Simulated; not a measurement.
# Neighbours in LiPtF₆, shell by shell

LiPtF₆, trigonal, space group R3̄ (No. 148), with a = 5.070 Å and c = 13.555 Å. The picture shows the structure after relaxing cell and atoms with PBEsol.

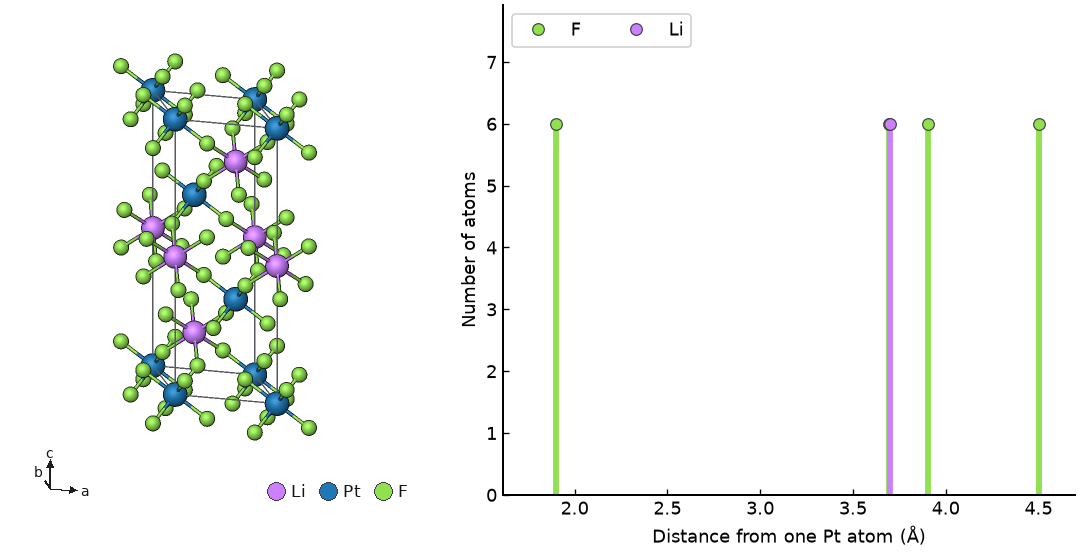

Counting outward from one Pt, the atoms come in shells: 6 F at 1.90 Å, 6 F at 3.70 Å, 6 Li at 3.70 Å and 6 F at 3.91 Å. A pair distribution function has its peaks at these distances, each broadened by the atoms' motion.

```
distance (Å)  element  atoms
       1.898        F      6
       3.696        F      6
       3.697       Li      6
       3.906        F      6
       4.503        F      6
```

The run says nothing on whether this crystal structure is the stable one.

The run (cell relaxation, PBEsol, spin-polarised, LiPtF6, 8 atoms, k-mesh 10×10×10, cutoff 420 eV) took 3.5 min on 4 threads of Arm Neoverse V1, shared host.
